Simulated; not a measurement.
# Te_C in SiC by PBEsol and r²SCAN

Te on a C site (Te_C) in SiC (P6₃mc), in a supercell of 108 atoms, run with PBEsol and with r²SCAN, both on r²SCAN geometries. Chemical potentials are those of the pure elements in each functional. For C that is the C-rich limit. Other conditions shift all charge states alike, by an amount that depends on the compounds of Te too. Each panel has its own valence edge at zero. The table lists the levels that lie inside the gap in both.

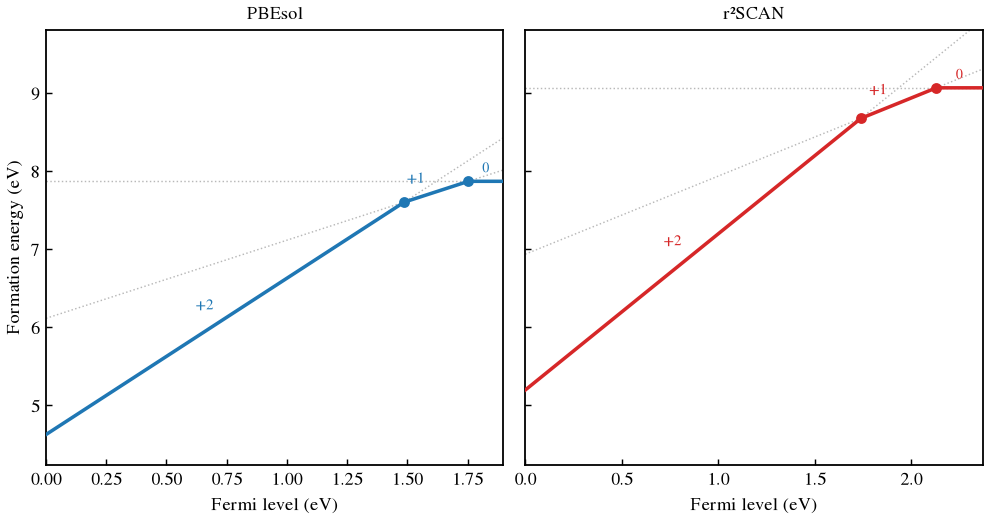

```
level above the valence edge (eV)  PBEsol  r²SCAN
                         ε(+2/+1)    1.49    1.74
                          ε(+1/0)    1.75    2.13
                              gap    1.90    2.37
```

The gap opens from 1.90 eV in PBEsol to 2.37 eV in r²SCAN. Through the gap the lowest state goes +2 → +1 → 0 in both. Of the levels inside both gaps, counted from each one's valence edge, ε(+1/0) moves the most, up by 0.38 eV. Under these conditions the neutral defect costs 7.87 eV in PBEsol and 9.06 eV in r²SCAN. Charge states from +2 to −1 were run. Charges whose carriers would sit in a band of the host aren't drawn. Levels within about 0.2 eV of a band edge can't be told from shallow ones in a cell of 108 atoms. Dotted lines continue the other charge states.

Unless a measurement is named, the values are calculated.

Measured cost of this study's runs, whether or not they are used above, all on 4 threads of Arm Neoverse V1, shared host:

| run | level | formula | atoms | charge | k-mesh | cutoff | runs | wall time |
| --- | --- | --- | --- | --- | --- | --- | --- | --- |
| relaxation of atoms | r2SCAN, spin-polarised | Si54TeC53 | 108 | -1 to +1 | 1×1×1 | 500 eV | 3 | 13 to 18 min each |
| relaxation of atoms | r2SCAN | Si54TeC53 | 108 | 0 to +2 | 1×1×1 | 500 eV | 2 | 3.7 to 6.3 min each |
| relaxation of atoms and bands | r2SCAN | SiC | 12 | 0 | 3×3×1 | 500 eV | 1 | 65 s |
| SCF and fields at the nuclei, from a saved state | r2SCAN, spin-polarised | Si54TeC53 | 108 | -1 to +1 | 2×2×2 | 500 eV | 3 | 9.2 to 12 min each |
| SCF, from a saved state | r2SCAN | Si54TeC53 | 108 | 0 to +2 | 2×2×2 | 500 eV | 5 | 2.8 to 4 min each |
| SCF and bands | r2SCAN | SiC | 12 | 0 | 6×6×2 | 500 eV | 1 | 66 s |
| place-levels (post-processing) | r2SCAN | Si54TeC53 | 108 | 0 | – | – | 1 | 0.74 s |
| SCF | PBEsol, spin-polarised | Si54TeC53 | 108 | -1 to +1 | 2×2×2 | 420 eV | 3 | 5 to 6.5 min each |
| SCF | PBEsol | Si54TeC53 | 108 | 0 to +2 | 2×2×2 | 420 eV | 2 | 1.8 to 1.9 min each |
| SCF | PBEsol | SiC | 108 | 0 | 2×2×2 | 420 eV | 1 | 97 s |
| SCF and bands | PBEsol | SiC | 12 | 0 | 10×10×2 | 420 eV | 1 | 46 s |
| place-levels (post-processing) | PBEsol | Si54TeC53 | 108 | 0 | – | – | 1 | 0.46 s |

Each time is that of one step. Some steps read the files of earlier runs, which need not all be listed here.
